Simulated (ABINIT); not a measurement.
# NaMgF3 (Pm-3m): making up for missing bands, part 2 of 2

Aim: few bands, with and without a completion of the sum over empty states, for NaMgF3 (Pm-3m).

ABINIT 10.8.3.22 (patched build); LDA and many-body steps on it, plane waves. Known limits of the many-body steps: not at the basis limit; coarse k mesh.

So far. Step 3 (Screening, 2×2×2 mesh, 66 bands, screening to 122.5 eV): Local fields lower ε∞ by 4 %. On a Γ-centred mesh this coarse the value itself is usually too large, while a short band sum pulls it down. Step 4 (66 bands): The gap on the mesh goes from 5.65 eV to 10.08 eV, a correction of +4.43 eV.

**6. 28 bands**

This step: G0W0 on LDA, plane waves, norm-conserving pseudopotentials.

Contents of run.abi:

```
acell 3*1.0 Angstrom
rprim 
  3.950839000000 0.000000000000 0.000000000000
  0.000000000000 3.950839000000 0.000000000000
  0.000000000000 0.000000000000 3.950839000000
ntypat 3
znucl 11 12 9
natom 5
typat 1 2 3 3 3
xred 
  0.000000000000 0.000000000000 0.000000000000
  0.500000000000 0.500000000000 0.500000000000
  0.500000000000 0.500000000000 0.000000000000
  0.500000000000 0.000000000000 0.500000000000
  0.000000000000 0.500000000000 0.500000000000
pp_dirpath "pseudos"
pseudos "Na.upf, Mg.upf, F.upf"
ecut 38
ngkpt 2 2 2
nshiftk 1
shiftk 0 0 0
kptopt 1
chksymbreak 0
istwfk *1
occopt 1
irdwfk 1
optdriver 4
nband 28
gwcalctyp 0
ecutsigx 38
symsigma 1
nkptgw 2
kptgw 
  0.5000000000 0.5000000000 0.5000000000
  0.0000000000 0.0000000000 0.0000000000
bdgw 
  18 24
  18 22
ecuteps 4.5
irdscr 1
ppmodel 1
indata_prefix "in"
outdata_prefix "out"
tmpdata_prefix "tmp"
```

The run is started by

```console
> abinit run.abi > log
```

Numbers of over 12 decimals in the logs are rounded to 6 here.

The log of the run:

```text
.Version 10.8.3.22 of ABINIT. v10.8.2 released Aug 2026.

 Symmetries : space group Pm -3 m (#221); Bravais cP (primitive cubic)
[... echo of the input left out ...]
== DATASET  1 ==================================================================
-   mpi_nproc: 1, omp_nthreads: -1 (-1 if OMP is not activated)

--- !DatasetInfo
iteration_state: {dtset: 1, }
dimensions: {natom: 5, nkpt: 4, mband: 28, nsppol: 1, nspinor: 1, nspden: 1, mpw: 4700, }
cutoff_energies: {ecut:  38.0, pawecutdg:  -1.0, }
electrons: {nelect:   4.00000000E+01, charge:   0.00000000E+00, occopt:   1.00000000E+00, tsmear:   1.00000000E-02, }

 SIGMA: Calculation of the GW corrections

 Based on a program developped by R.W. Godby, V. Olevano, G. Onida, and L. Reining.
 Incorporated in ABINIT by V. Olevano, G.-M. Rignanese, and M. Torrent.
.Using double precision arithmetic ; gwpc =  8

[... cell and pseudopotentials left out ...]
--------------------------------------------------------------------------------

 ==== K-mesh for the wavefunctions ====
 Number of points in the irreducible wedge :     4
[... list of points left out ...]
 Together with 48 symmetry operations and time-reversal symmetry
 yields     8 points in the full Brillouin Zone.

 ==== Q-mesh for screening function ====
 Number of points in the irreducible wedge :     4
[... list of points left out ...]
 Together with 48 symmetry operations and time-reversal symmetry
 yields     8 points in the full Brillouin Zone.

 vcoul_init : cutoff-mode = AUXILIARY_FUNCTION
 q-points for optical limit:   1
     1)      0.000010    0.000020    0.000030
 setmesh: FFT mesh size selected  =    45x   45x   45
          total number of points  =        91125

 Number of electrons calculated from density =   40.0000; Expected =   40.0000
[...]
number of omega for Sigma on real axis              0
 max omega for Sigma on real axis  [eV]           0.00
 zcut for avoiding poles [eV]                     0.10

 EPSILON^-1 parameters (SCR file):
 dimension of the eps^-1 matrix on file            179
 dimension of the eps^-1 matrix used               179
 number of plane-waves for wavefunctions          4697
 number of bands                                    28
 number of q-points in IBZ                           4
 number of frequencies                               2
 number of real frequencies                          1
 number of imag frequencies                          1

 matrix elements of self-energy operator (all in [eV])

 Perturbative Calculation

--- !SelfEnergy_ee
iteration_state: {dtset: 1, }
kpoint     : [   0.500,    0.500,    0.500, ]
spin       : 1
KS_gap     :    9.965
QP_gap     :   15.908
Delta_QP_KS:    5.943
data: !SigmaeeData |
     Band     E0 <VxcDFT>   SigX SigC(E0)      Z dSigC/dE  Sig(E)    E-E0       E
       18  -1.120 -22.707 -30.255   4.568   0.805  -0.242 -25.107  -2.401  -3.521
       19  -1.120 -22.707 -30.255   4.568   0.805  -0.242 -25.107  -2.401  -3.521
       20  -1.120 -22.707 -30.255   4.568   0.805  -0.242 -25.107  -2.401  -3.521
[...]
--- !SelfEnergy_ee
iteration_state: {dtset: 1, }
kpoint     : [   0.000,    0.000,    0.000, ]
spin       : 1
KS_gap     :    6.107
QP_gap     :   11.713
Delta_QP_KS:    5.606
data: !SigmaeeData |
     Band     E0 <VxcDFT>   SigX SigC(E0)      Z dSigC/dE  Sig(E)    E-E0       E
[...]
21   4.530 -10.163  -5.208  -1.442   0.905  -0.106  -6.985   3.178   7.708
       22  11.776 -12.005  -5.502  -1.326   0.916  -0.092  -7.264   4.741  16.517

== END DATASET(S) ==============================================================
================================================================================

 -outvars: echo values of variables after computation  --------
           etotal      0.0000000000E+00
            nband          28
             nkpt           4
          spgroup         221
 [... the other variables as echoed above ...]

 Calculation completed.
```

Wall time 6 s (1 MPI rank of Arm Neoverse V1, shared host); peak memory 0.24 GiB.

This step gave:

- G0W0 gap on the points computed: 11.23 eV
- starting gap on the mesh: 5.650 eV
- k of the valence top: 0.5, 0.5, 0.5
- k of the conduction bottom: 0, 0, 0
- Z at the valence top: 0.805
- Z at the conduction bottom: 0.905
- least direct G0W0 gap on the computed points: 11.71 eV

Against G0W0 in ABINIT (2×2×2 mesh, 66 bands, screening to 122.5 eV, Godby-Needs plasmon pole), the gap moves by +1.145 eV.

**7. Screening, 2×2×2 mesh, 28 bands, screening to 122.5 eV**

This step: RPA screening on LDA, plane waves, norm-conserving pseudopotentials.

run.abi, as its differences from that of step 6:

```diff
@@ -26,17 +26,10 @@
 irdwfk 1
-optdriver 4
+optdriver 3
 nband 28
-gwcalctyp 0
-ecutsigx 38
-symsigma 1
-nkptgw 2
-kptgw 
-  0.5000000000 0.5000000000 0.5000000000
-  0.0000000000 0.0000000000 0.0000000000
-bdgw 
-  18 24
-  18 22
 ecuteps 4.5
-irdscr 1
-ppmodel 1
+inclvkb 2
+awtr 1
+symchi 1
+gwcomp 1
+gwencomp 1.5
 indata_prefix "in"
```

The run is started by

```console
> abinit run.abi > log
```

The log of the run:

```text
.Version 10.8.3.22 of ABINIT. v10.8.2 released Aug 2026.

 Symmetries : space group Pm -3 m (#221); Bravais cP (primitive cubic)
[... echo of the input left out ...]
== DATASET  1 ==================================================================
-   mpi_nproc: 1, omp_nthreads: -1 (-1 if OMP is not activated)

--- !DatasetInfo
iteration_state: {dtset: 1, }
dimensions: {natom: 5, nkpt: 4, mband: 28, nsppol: 1, nspinor: 1, nspden: 1, mpw: 4700, }
cutoff_energies: {ecut:  38.0, pawecutdg:  -1.0, }
[...]
--------------------------------------------------------------------------------
[... chi0 elements left out ...]
 For q-point:  0.000010 0.000020 0.000030
  dielectric constant =   1.6832
  dielectric constant without local fields =   1.7107

  Average fulfillment of the sum rule on Im[epsilon] for q-point    1 :     85.35  [%]
[... wings left out ...]
  q-point number  2        q = ( 0.500000, 0.000000, 0.000000) [r.l.u.]
--------------------------------------------------------------------------------
[... chi0 elements left out ...]
  Average fulfillment of the sum rule on Im[epsilon] for q-point    2 :     95.42  [%]

 [... 2 further q-points ...]
```

The job ended after 13 s (1 MPI rank; peak memory 0.2 GiB).

This step gave:

```yaml
eps_infinity_with_local_fields_on_this_mesh_along_the_program_s_q_direction: 1.683
the_same_without_local_fields: 1.711
plasma_frequency: 29.91 eV
plane_waves_in_the_screening_matrix: 179
```

**8. 28 bands, completed**

This step: G0W0 on LDA, plane waves, norm-conserving pseudopotentials.

run.abi, as its differences from that of step 7:

```diff
@@ -26,8 +26,17 @@
 irdwfk 1
-optdriver 3
+optdriver 4
 nband 28
+gwcalctyp 0
+ecutsigx 38
+symsigma 1
+nkptgw 2
+kptgw 
+  0.5000000000 0.5000000000 0.5000000000
+  0.0000000000 0.0000000000 0.0000000000
+bdgw 
+  18 24
+  18 22
 ecuteps 4.5
-inclvkb 2
-awtr 1
-symchi 1
+irdscr 1
+ppmodel 1
 gwcomp 1
```

The run is started by

```console
> abinit run.abi > log
```

The log of the run:

```text
.Version 10.8.3.22 of ABINIT. v10.8.2 released Aug 2026.

 Symmetries : space group Pm -3 m (#221); Bravais cP (primitive cubic)
[... echo of the input left out ...]
== DATASET  1 ==================================================================
-   mpi_nproc: 1, omp_nthreads: -1 (-1 if OMP is not activated)

--- !DatasetInfo
iteration_state: {dtset: 1, }
dimensions: {natom: 5, nkpt: 4, mband: 28, nsppol: 1, nspinor: 1, nspden: 1, mpw: 4700, }
cutoff_energies: {ecut:  38.0, pawecutdg:  -1.0, }
[...]
Band     E0 <VxcDFT>   SigX SigC(E0)      Z dSigC/dE  Sig(E)    E-E0       E
[...]
21   4.530 -10.163  -5.208  -2.511   0.905  -0.105  -7.951   2.211   6.742
       22  11.776 -12.005  -5.502  -2.927   0.922  -0.084  -8.708   3.297  15.073

== END DATASET(S) ==============================================================
================================================================================

 -outvars: echo values of variables after computation  --------
           etotal      0.0000000000E+00
            nband          28
             nkpt           4
          spgroup         221
 [... the other variables as echoed above ...]

 Calculation completed.
```

Wall time 6.2 s (1 MPI rank); peak memory 0.24 GiB.

This step gave:

| Quantity | Value |
| --- | --- |
| G0W0 gap on the points computed | 10.97 eV |
| starting gap on the mesh | 5.650 eV |
| k of the valence top | 0.5, 0.5, 0.5 |
| k of the conduction bottom | 0, 0, 0 |
| least direct G0W0 gap on the computed points | 11.44 eV |

Against G0W0 in ABINIT (2×2×2 mesh, 66 bands, screening to 122.5 eV, Godby-Needs plasmon pole), the gap moves by +0.891 eV.

**9. Screening, 2×2×2 mesh, 36 bands, screening to 122.5 eV**

This step: RPA screening on LDA, plane waves, norm-conserving pseudopotentials.

run.abi, as its differences from that of step 8:

```diff
@@ -26,19 +26,8 @@
 irdwfk 1
-optdriver 4
-nband 28
-gwcalctyp 0
-ecutsigx 38
-symsigma 1
-nkptgw 2
-kptgw 
-  0.5000000000 0.5000000000 0.5000000000
-  0.0000000000 0.0000000000 0.0000000000
-bdgw 
-  18 24
-  18 22
+optdriver 3
+nband 36
 ecuteps 4.5
-irdscr 1
-ppmodel 1
-gwcomp 1
-gwencomp 1.5
+inclvkb 2
+awtr 1
+symchi 1
 indata_prefix "in"
```

The run is started by

```console
> abinit run.abi > log
```

The log of the run:

```text
.Version 10.8.3.22 of ABINIT. v10.8.2 released Aug 2026.

 Symmetries : space group Pm -3 m (#221); Bravais cP (primitive cubic)
[... echo of the input left out ...]
== DATASET  1 ==================================================================
-   mpi_nproc: 1, omp_nthreads: -1 (-1 if OMP is not activated)

--- !DatasetInfo
iteration_state: {dtset: 1, }
dimensions: {natom: 5, nkpt: 4, mband: 36, nsppol: 1, nspinor: 1, nspden: 1, mpw: 4700, }
cutoff_energies: {ecut:  38.0, pawecutdg:  -1.0, }
[...]
--------------------------------------------------------------------------------
[... chi0 elements left out ...]
 For q-point:  0.000010 0.000020 0.000030
  dielectric constant =   1.8708
  dielectric constant without local fields =   1.9267

  Average fulfillment of the sum rule on Im[epsilon] for q-point    1 :     11.30  [%]
[... wings left out ...]
  q-point number  2        q = ( 0.500000, 0.000000, 0.000000) [r.l.u.]
--------------------------------------------------------------------------------
[... chi0 elements left out ...]
  Average fulfillment of the sum rule on Im[epsilon] for q-point    2 :     17.32  [%]

 [... 2 further q-points ...]
```

Wall time 7 s (1 MPI rank); peak memory 0.2 GiB.

Numbers from this step:

```
ε∞ with local fields, on this mesh, along the program's q direction : 1.871
the same without local fields                                       : 1.927
plasma frequency                                                    : 29.91 eV
plane waves in the screening matrix                                 : 179
```

**10. 36 bands**

This step: G0W0 on LDA, plane waves, norm-conserving pseudopotentials.

run.abi, as its differences from that of step 9:

```diff
@@ -26,8 +26,17 @@
 irdwfk 1
-optdriver 3
+optdriver 4
 nband 36
+gwcalctyp 0
+ecutsigx 38
+symsigma 1
+nkptgw 2
+kptgw 
+  0.5000000000 0.5000000000 0.5000000000
+  0.0000000000 0.0000000000 0.0000000000
+bdgw 
+  18 24
+  18 22
 ecuteps 4.5
-inclvkb 2
-awtr 1
-symchi 1
+irdscr 1
+ppmodel 1
 indata_prefix "in"
```

The run is started by

```console
> abinit run.abi > log
```

The log of the run:

```text
.Version 10.8.3.22 of ABINIT. v10.8.2 released Aug 2026.

 Symmetries : space group Pm -3 m (#221); Bravais cP (primitive cubic)
[... echo of the input left out ...]
== DATASET  1 ==================================================================
-   mpi_nproc: 1, omp_nthreads: -1 (-1 if OMP is not activated)

--- !DatasetInfo
iteration_state: {dtset: 1, }
dimensions: {natom: 5, nkpt: 4, mband: 36, nsppol: 1, nspinor: 1, nspden: 1, mpw: 4700, }
cutoff_energies: {ecut:  38.0, pawecutdg:  -1.0, }
[...]
Band     E0 <VxcDFT>   SigX SigC(E0)      Z dSigC/dE  Sig(E)    E-E0       E
[...]
21   4.530 -10.163  -5.208  -1.933   0.901  -0.110  -7.439   2.723   7.254
       22  11.776 -12.005  -5.502  -2.174   0.900  -0.111  -8.109   3.896  15.672

== END DATASET(S) ==============================================================
================================================================================

 -outvars: echo values of variables after computation  --------
           etotal      0.0000000000E+00
            nband          36
             nkpt           4
          spgroup         221
 [... the other variables as echoed above ...]

 Calculation completed.
```

Wall time 6.7 s (1 MPI rank); peak memory 0.24 GiB.

Numbers from this step:

```yaml
g0w0_gap_on_the_points_computed: 10.51 eV
starting_gap_on_the_mesh: 5.650 eV
k_of_the_valence_top: 0.5, 0.5, 0.5
k_of_the_conduction_bottom: 0, 0, 0
least_direct_g0w0_gap_on_the_computed_points: 11.01 eV
```

Against G0W0 in ABINIT (2×2×2 mesh, 66 bands, screening to 122.5 eV, Godby-Needs plasmon pole), the gap moves by +0.430 eV.

**11. Screening, 2×2×2 mesh, 36 bands, screening to 122.5 eV**

This step: RPA screening on LDA, plane waves, norm-conserving pseudopotentials.

run.abi, as its differences from that of step 10:

```diff
@@ -26,17 +26,10 @@
 irdwfk 1
-optdriver 4
+optdriver 3
 nband 36
-gwcalctyp 0
-ecutsigx 38
-symsigma 1
-nkptgw 2
-kptgw 
-  0.5000000000 0.5000000000 0.5000000000
-  0.0000000000 0.0000000000 0.0000000000
-bdgw 
-  18 24
-  18 22
 ecuteps 4.5
-irdscr 1
-ppmodel 1
+inclvkb 2
+awtr 1
+symchi 1
+gwcomp 1
+gwencomp 3
 indata_prefix "in"
```

The run is started by

```console
> abinit run.abi > log
```

The log of the run:

```text
.Version 10.8.3.22 of ABINIT. v10.8.2 released Aug 2026.

 Symmetries : space group Pm -3 m (#221); Bravais cP (primitive cubic)
[... echo of the input left out ...]
== DATASET  1 ==================================================================
-   mpi_nproc: 1, omp_nthreads: -1 (-1 if OMP is not activated)

--- !DatasetInfo
iteration_state: {dtset: 1, }
dimensions: {natom: 5, nkpt: 4, mband: 36, nsppol: 1, nspinor: 1, nspden: 1, mpw: 4700, }
cutoff_energies: {ecut:  38.0, pawecutdg:  -1.0, }
[...]
--------------------------------------------------------------------------------
[... chi0 elements left out ...]
 For q-point:  0.000010 0.000020 0.000030
  dielectric constant =   1.8739
  dielectric constant without local fields =   1.9267

  Average fulfillment of the sum rule on Im[epsilon] for q-point    1 :    133.29  [%]
[... wings left out ...]
  q-point number  2        q = ( 0.500000, 0.000000, 0.000000) [r.l.u.]
--------------------------------------------------------------------------------
[... chi0 elements left out ...]
  Average fulfillment of the sum rule on Im[epsilon] for q-point    2 :    139.30  [%]

 [... 2 further q-points ...]
```

It took 16 s on 1 MPI rank; peak memory 0.2 GiB.

Numbers from this step:

```
ε∞ with local fields, on this mesh, along the program's q direction : 1.874
the same without local fields                                       : 1.927
plasma frequency                                                    : 29.91 eV
plane waves in the screening matrix                                 : 179
```

**12. 36 bands, completed**

This step: G0W0 on LDA, plane waves, norm-conserving pseudopotentials.

run.abi, as its differences from that of step 11:

```diff
@@ -26,8 +26,17 @@
 irdwfk 1
-optdriver 3
+optdriver 4
 nband 36
+gwcalctyp 0
+ecutsigx 38
+symsigma 1
+nkptgw 2
+kptgw 
+  0.5000000000 0.5000000000 0.5000000000
+  0.0000000000 0.0000000000 0.0000000000
+bdgw 
+  18 24
+  18 22
 ecuteps 4.5
-inclvkb 2
-awtr 1
-symchi 1
+irdscr 1
+ppmodel 1
 gwcomp 1
```

The run is started by

```console
> abinit run.abi > log
```

The log of the run:

```text
.Version 10.8.3.22 of ABINIT. v10.8.2 released Aug 2026.

 Symmetries : space group Pm -3 m (#221); Bravais cP (primitive cubic)
[... echo of the input left out ...]
== DATASET  1 ==================================================================
-   mpi_nproc: 1, omp_nthreads: -1 (-1 if OMP is not activated)

--- !DatasetInfo
iteration_state: {dtset: 1, }
dimensions: {natom: 5, nkpt: 4, mband: 36, nsppol: 1, nspinor: 1, nspden: 1, mpw: 4700, }
cutoff_energies: {ecut:  38.0, pawecutdg:  -1.0, }
[...]
Band     E0 <VxcDFT>   SigX SigC(E0)      Z dSigC/dE  Sig(E)    E-E0       E
[...]
21   4.530 -10.163  -5.208  -2.454   0.902  -0.109  -7.907   2.256   6.786
       22  11.776 -12.005  -5.502  -2.960   0.902  -0.109  -8.812   3.193  14.969

== END DATASET(S) ==============================================================
================================================================================

 -outvars: echo values of variables after computation  --------
           etotal      0.0000000000E+00
            nband          36
             nkpt           4
          spgroup         221
 [... the other variables as echoed above ...]

 Calculation completed.
```

The job ended after 7 s (1 MPI rank; peak memory 0.24 GiB).

Numbers from this step:

```
G0W0 gap on the points computed              : 10.43 eV
starting gap on the mesh                     : 5.650 eV
k of the valence top                         : 0.5, 0.5, 0.5
k of the conduction bottom                   : 0, 0, 0
least direct G0W0 gap on the computed points : 10.93 eV
```

Against G0W0 in ABINIT (2×2×2 mesh, 66 bands, screening to 122.5 eV, Godby-Needs plasmon pole), the gap moves by +0.347 eV.

**13. The runs together**

Times are wall times on 1 MPI rank of Arm Neoverse V1, shared host, good to a factor of about two. A run's time includes the screening step that it read.

```csv
run,mesh,bands,screening cutoff (eV),DFT gap (eV),gap on the mesh (eV),direct (eV),ε∞ used,time
66 bands,2×2×2,66,122.5,5.650,10.084,10.581,1.95,24 s
28 bands,2×2×2,28,122.5,5.650,11.229,11.713,1.68,11 s
"28 bands, completed",2×2×2,28,122.5,5.650,10.975,11.439,1.68,20 s
36 bands,2×2×2,36,122.5,5.650,10.514,11.009,1.87,14 s
"36 bands, completed",2×2×2,36,122.5,5.650,10.431,10.929,1.87,23 s
```

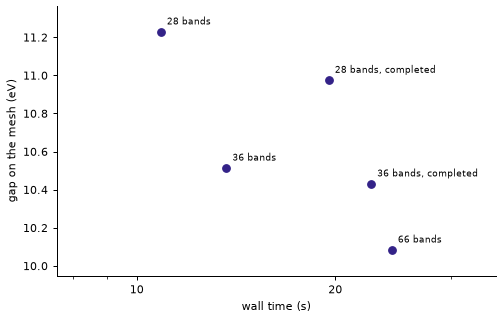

Result against wall time.

**14. What came out**

| Item | Value |
| --- | --- |
| 66 bands | 10.084 eV |
| 28 bands | 11.229 eV |
| 28 bands, completed | 10.975 eV |
| 36 bands | 10.514 eV |
| 36 bands, completed | 10.431 eV |

What this shows: 28 bands: +1.145 eV against 66 bands. 28 bands, completed: +0.891 eV against 66 bands. 36 bands: +0.430 eV against 66 bands. 36 bands, completed: +0.347 eV against 66 bands. The row with most bands is itself short of the limit, so it is no exact reference, and agreement of a truncated run with it can be a cancellation between the edges. In the G0W0 runs levels were corrected at 2 k points alone, so a gap called «on the mesh» is the least over those, and an edge elsewhere would be missed. The 2×2×2 mesh is coarse for this cell, which bears on the long-range parts of exchange and screening. This is the ideal cubic cell; many perovskites, halides above all, are cubic only on average, and local tilts or off-centring can widen the gap.

[Paths, hosts, dates, memory and timing lines, banners, echoed tables and standing remarks are left out of the program output.]

[Logs are printed without paths, hosts, clocks, repeated set-up lines and the standing remarks that a program may print on its own settings, such as how far it seeks lower states.]

[Runs of the session that timed out or met a known fault of the program may be left out.]

[Hosts, paths, dates, database ids (printed as entryN), source tags and the programs' standing remarks are cut or masked in the printed files.]

[G0W0 gaps are taken among the corrected bands and points alone; a level outside them can change the order at an edge.]

[Where the unnamed code stands beside ABINIT at settings called matched, ABINIT's density can come from a denser mesh and the files from another edition; pairs whose starting gaps differed by over 0.03 eV were left out, so agreement reads better than it is.]
